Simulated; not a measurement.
## Single-point calculation, with input and output: FeClO

System: FeClO (Pmmn, 6 atoms in the cell).
Method: DFT PBE+D3(BJ), scalar-relativistic, plane waves, PAW, no spin polarisation.

The structure derives from an entry of the Crystallography Open Database. Figures and captions count atoms from 1; the log counts them from 0 in places.

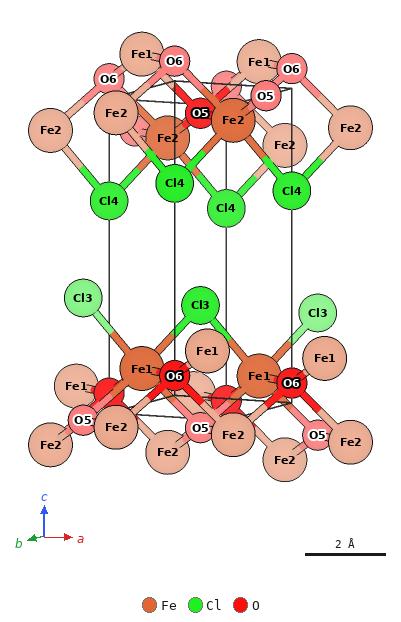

Fig. 1: The input geometry (ball-and-stick view of the cell of the calculation, seen at an oblique angle; neighbours outside the cell are drawn fainter; atoms are numbered from 1 in the order of the input). Near neighbours in the crystal (not all of them lie inside the picture): Fe has 2 Cl at 2.35 Å and 4 O at 1.92 to 2.16 Å; Cl has 2 Fe at 2.35 Å; O has 4 Fe at 1.92 to 2.16 Å.

**Input file**
```yaml
crystal:
  lattice:
    - [3.2733437015, 0.0, 0.0]
    - [0.0, 3.7546403495, 0.0]
    - [0.0, 0.0, 7.9602479141]
  atoms:
    - { symbol: Fe, position: [0.0, 0.5, 0.1133112279] }
    - { symbol: Fe, position: [0.5, 0.0, 0.8866887721] }
    - { symbol: Cl, position: [0.5, 0.5, 0.3257234333] }
    - { symbol: Cl, position: [0.0, 0.0, 0.6742765667] }
    - { symbol: O, position: [0.5, 0.5, 0.9370226113] }
    - { symbol: O, position: [0.0, 0.0, 0.0629773887] }
basis:
  ecutwfc: 420
  ecutrho_ratio: 4
kpoints:
  mp_grid: { grid: [8, 8, 4] }
hamiltonian:
  xc: pbe
  dispersion: d3bj
scf:
  occupations: { method: gaussian, width: 0.05 }
output:
  forces: true
  stress: true
  eigenvalues: true
```

Run on 4 threads of Intel Xeon @ 2.50GHz (Skylake/Cascade Lake), 64 GiB of memory available, shared host.

Run as:
```bash
dft run input.yaml --threads 4 --pin off --max-ram 10240MiB --backend cpu --events-out ev --progress --plain --runs-dir out
```

**What the program printed**
```
Engine: dft, x86_64-unknown-linux-gnu
Pseudopotentials: kind: paw
Pseudopotential: Fe, paw, valence charge 16, recommended cutoff 420 eV (normal), Fe.paw
Pseudopotential: Cl, paw, valence charge 7, recommended cutoff 420 eV (normal), Cl.paw
Pseudopotential: O, paw, valence charge 6, recommended cutoff 420 eV (normal), O.paw
Functional definition: PBE
  parameter kappa = 0.804
  parameter beta = 0.06672455060314922
  exchange = pbe_x(kappa = kappa, mu = beta*pi^2/3)
  correlation = pbe_c(beta = beta)
Crystal: 6 atoms, lattice volume = 97.833 Å³
Basis set: ecut = 420 eV, 1949 PW (Γ), exchange–correlation on 48×54×108 points (8 copies of the dense FFT grid, shifted against one another)
Bands: 35, of which v1, the nominal top of the filled ones, is band 29 counted from 1 (28 counted from 0)
Symmetry: 8 space group operations
Space group: Pmmn (ITA 59), of the structure as read, at distance tolerance 4.6e-5 Å
k-points: 75 of 256
Non-local potential: Fe, projectors of the file, l = 0: 3, l = 1: 2, l = 2: 3, l = 3: 1
Non-local potential: Cl, projectors of the file, l = 0: 2, l = 1: 2, l = 2: 2
Non-local potential: O, projectors of the file, l = 0: 2, l = 1: 2, l = 2: 1
PAW form: soft (Blöchl's): semilocal exchange-correlation on the pseudo side does not see the compensation charge
PAW one-centre angular grid: Fe, 590 points (default); XC on 64 Gauss nodes
PAW one-centre angular grid: Cl, 110 points (default); XC on 64 Gauss nodes
PAW one-centre angular grid: O, 110 points (default); XC on 64 Gauss nodes
Initial density: superposition of atomic densities (neutral atoms: chi_scale 0, normalization atom), corrected by the library's trained network
Initial wavefunctions: pseudopotential atomic-orbital guess
Functional: x = pbe(κ = 0.804, μ = 0.2195149727645171), c = pbe(β = 0.06672455060314922)
SCF iter   1: F=—  HF=-12255.228330 eV  |F-HF|=—  |Δ(HF+E_count)|=         —  Δρ=9.29e-3  dr2=1.80e-2  ethr=1.77e-3  ⟨swp⟩=6.6  Hψ=10483  notcnv=0
preconditioner: auto → LDOS  [metal: Δε(μ)=0.002 eV  Ē_g=7.666 eV  σ=0.050 eV  W_gap=0.02  n_scr=26 (ndim 8)  ℏωp=24.3 eV  f_vac=0.154  D(μ)=11.15/eV (n_scr^D=166)  β→1.0]
SCF iter   2: F=—  HF=-12255.231907 eV  |F-HF|=—  |Δ(HF+E_count)|=   3.58e-3  Δρ=8.65e-3  dr2=1.95e-2  ethr=3.10e-5  ⟨swp⟩=2.3  Hψ=5536  notcnv=0  defer=75
SCF iter   3: F=—  HF=-12255.225893 eV  |F-HF|=—  |Δ(HF+E_count)|=   6.01e-3  Δρ=3.20e-3  dr2=2.64e-3  ethr=3.10e-5  ⟨swp⟩=2.2  Hψ=3369  notcnv=0  defer=75
SCF iter   4: F=—  HF=-12255.225322 eV  |F-HF|=—  |Δ(HF+E_count)|=   5.71e-4  Δρ=1.25e-3  dr2=5.60e-4  ethr=4.55e-6  ⟨swp⟩=1.0  Hψ=2550  notcnv=0  defer=75
SCF iter   5: F=—  HF=-12255.225199 eV  |F-HF|=—  |Δ(HF+E_count)|=   1.23e-4  Δρ=3.82e-4  dr2=1.29e-4  ethr=9.66e-7  ⟨swp⟩=1.0  Hψ=2550  notcnv=0  defer=75
SCF iter   6: F=—  HF=-12255.225195 eV  |F-HF|=—  |Δ(HF+E_count)|=   3.19e-6  Δρ=1.56e-4  dr2=2.09e-5  ethr=2.23e-7  ⟨swp⟩=1.0  Hψ=2550  notcnv=0  defer=75
SCF iter   7: F=—  HF=-12255.225167 eV  |F-HF|=—  |Δ(HF+E_count)|=   2.88e-5  Δρ=3.32e-5  dr2=3.28e-6  ethr=3.60e-8  ⟨swp⟩=2.0  Hψ=2944  notcnv=0  defer=75
SCF iter   8: F=—  HF=-12255.225166 eV  |F-HF|=—  |Δ(HF+E_count)|=   1.78e-7  Δρ=3.56e-5  dr2=1.66e-6  ethr=5.65e-9  ⟨swp⟩=2.2  Hψ=3458  notcnv=0  defer=75
SCF iter   9: F=—  HF=-12255.225166 eV  |F-HF|=—  |Δ(HF+E_count)|=   1.77e-7  Δρ=1.07e-5  dr2=1.49e-7  ethr=2.86e-9  ⟨swp⟩=1.3  Hψ=2622  notcnv=0  defer=75
SCF iter  10: F=-12255.225166 eV  HF=-12255.225166 eV  |F-HF|=3.79e-9  |Δ(HF+E_count)|=   1.52e-8  Δρ=2.69e-6  dr2=5.89e-9  ethr=1.72e-10  ⟨swp⟩=8.9  Hψ=9728  notcnv=0
WARN: dispersion: an atom stands within reach of a switch of its C6 between two reference coordination numbers of its element: through that C6 alone, e_disp changes by 0.025 eV or more while the distances to its neighbours run over a stretch of 0.05 Å that contains this geometry (sites counted from 0 in the run's list of atoms or, in a supercell that it derives, in that cell's: here a list of 6) — site 0 (Fe): coordination number 5.872 (about 5.40 to 6.35 with every neighbour 0.05 Å farther or nearer), switch near 5.393 between the references 9.138 (weight 1.00) and 1.648 (weight 0.00), e_disp changing by some 0.07 eV; site 1 (Fe): coordination number 5.872 (about 5.40 to 6.35 with every neighbour 0.05 Å farther or nearer), switch near 5.393 between the references 9.138 (weight 1.00) and 1.648 (weight 0.00), e_disp changing by some 0.07 eV; some 0.14 eV in sum. This is how the published method behaves, and the energy and the forces stay consistent. Where you compare this geometry's total energy with another's, compare their components.e_disp too, and, where the geometries are yours to choose, keep both on one side of the switch, which a site's coordination number tells: a relaxation that ends in reach of it can search the other side under relax.adjacent_minimum: search, except where no move that the cell, the constraints and the symmetry allow carries the atom there
SCF 1 converged in 10 iterations: F = -12255.225166 eV  dr2 = 5.89e-9
  greatest PAW one-centre occupation: 1.000 electrons in one spin orbital (limit 2), on the Fe atom at site 1 (counted from 0), in its partial waves of l = 0
```

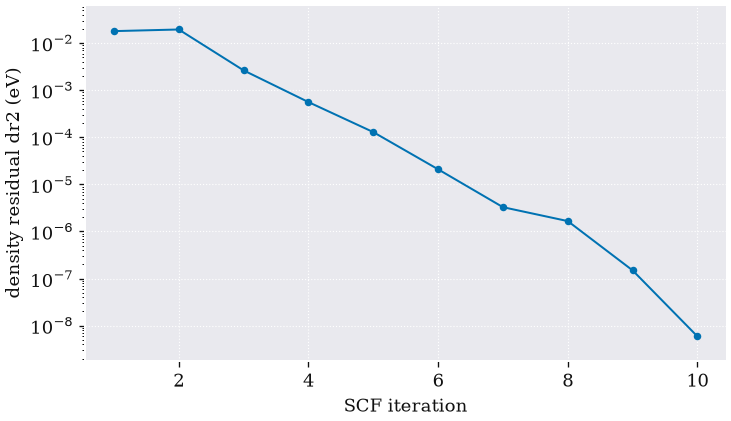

Fig. 2: Convergence of the self-consistent field: density residual dr2 against the SCF iteration. The residual falls almost steadily, with no more than small rises.

```
SCF converged after 10 iterations
Free energy (F): -12255.225166 eV
Harris-Foulkes:  -12255.225166 eV  (|F-HF|=3.79e-9)
Internal energy: -12255.210729 eV  (E = F + TS)
E sigma→0 (E₀):  -12255.217948 eV
Entropy (-TS):   -0.014437 eV (-2.406 meV/atom)
Fermi energy:    6.062955 eV
--- Per-component energies (eV) ---
  E_band       = -865.548959
  E_kinetic    = 1353.001998
  E_local      = -10949.181684  (includes V_loc(G=0)·N_el)
  E_nonlocal   = 593.147526
  E_hartree    = 4758.694470
  E_xc         = -589.674181
  E_vxc        = -725.403659  (∫ρ·V_xc dr)
  E_paw        = -4362.336758  (= ΣΔE_a)
  E_vpaw       = -654.516074  (= ΣTr[D̂ρ^β])
  E_aug_tail   = 0.006944  (compensation charges beyond the density's cutoff)
  E_ewald      = -3057.851567
  E_disp       = -1.017476  (pairwise vdW)
  E_smearing   = -0.014437  (= −TS)
  E_closure    = -0.000000  (closes the sum)
  Σ components = -12255.225166   (vs F -12255.225166, Δ=0.00e0)
--- Forces (eV/Å), atoms counted from 1 ---
  atom   1  Fe     0.00000000     0.00000000    -0.17738727
  atom   2  Fe     0.00000000     0.00000000     0.17738727
  atom   3  Cl     0.00000000     0.00000000    -1.55905562
  atom   4  Cl     0.00000000     0.00000000     1.55905562
  atom   5  O      0.00000000     0.00000000     0.70897082
  atom   6  O      0.00000000     0.00000000    -0.70897082
  max |Σ_I F_I| component: 2.22e-16 eV/Å
--- Stress (GPa, compression-positive) ---
      -13.733121       0.000000       0.000000
        0.000000     -12.521940       0.000000
        0.000000       0.000000     -15.443103
  P = ⅓ Tr σ = -13.8994 GPa (-138.994 kbar)
--- Band table (eV; the first three rows and the last of 75) ---
  k-point 0: bands = ["-80.9629", "-80.9594", "-47.2274", "-47.2098", "-46.9383", "-46.9255", "-46.9208", "-46.9132", "-13.2128", "-11.9449", "-9.1357", "-8.9910", "0.1673", "0.8759", "1.0868", "1.3972", "2.3046", "2.6619", "2.9314", "3.3598", "3.5192", "3.7248", "3.7724", "4.2910", "5.0602", "5.4249", "5.4845", "5.5732", "6.2607", "6.4125", "6.7822", "7.2072", "7.2229", "7.3114", "11.1938"]
  k-point 1: bands = ["-80.9629", "-80.9594", "-47.2274", "-47.2098", "-46.9383", "-46.9255", "-46.9208", "-46.9132", "-13.2125", "-11.9450", "-9.1739", "-8.9511", "0.1675", "0.6933", "1.2254", "1.3976", "2.5209", "2.6408", "2.9292", "3.4132", "3.5036", "3.5606", "3.7472", "4.2518", "5.0602", "5.4310", "5.4887", "5.5731", "6.2117", "6.4583", "6.7143", "7.1579", "7.2794", "7.3707", "11.5141"]
  k-point 2: bands = ["-80.9629", "-80.9594", "-47.2274", "-47.2098", "-46.9383", "-46.9255", "-46.9208", "-46.9132", "-13.2121", "-11.9452", "-9.2016", "-8.9216", "0.1678", "0.5859", "1.2871", "1.3983", "2.6217", "2.9267", "2.9544", "3.1341", "3.4690", "3.4905", "3.7671", "4.2085", "5.0602", "5.4362", "5.4930", "5.5731", "6.1762", "6.4907", "6.6620", "7.1282", "7.3214", "7.4104", "12.1267"]
  k-point 74: bands = ["-80.9604", "-80.9604", "-47.2219", "-47.2219", "-46.9317", "-46.9317", "-46.9277", "-46.9277", "-12.1629", "-12.1629", "-8.5161", "-8.5161", "-0.6408", "-0.6408", "1.3202", "1.3202", "1.5694", "1.5694", "1.8501", "1.8501", "2.5654", "2.5654", "3.5936", "3.5936", "5.7193", "5.7193", "5.8639", "5.8639", "6.2149", "6.2149", "7.2990", "7.2990", "8.1107", "8.1107", "13.6664"]
```

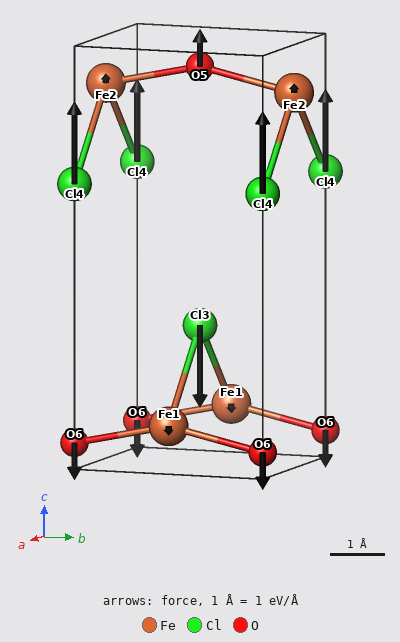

Fig. 3: Forces on the atoms as black arrows (ball-and-stick view of the cell of the calculation, seen slightly off an axis; atoms are numbered from 1 in the order of the input). The largest act on Cl3, Cl4 (1.56 eV/Å); O5, O6 (0.71 eV/Å). The geometry is not a stationary point of this energy.

**Key numbers**

```tsv
quantity	value
outcome	converged
space group (tolerance 0.01 Å)	Pmmn (59)
electrons treated	58
free energy	−12255.2252 eV
Fermi energy	6.063 eV
gap on the k-point mesh	none (metallic)
pressure	−13.90 GPa
largest force (length of the vector)	1.559 eV/Å
wall time	4.7 s (CPU time 17 s)
peak memory	0.6 GiB
```

**Notes**

The run has no spin polarisation, so a magnetic state may lie lower. The cell is under a tension of 13.9 GPa at this level, so it is not at its equilibrium volume.
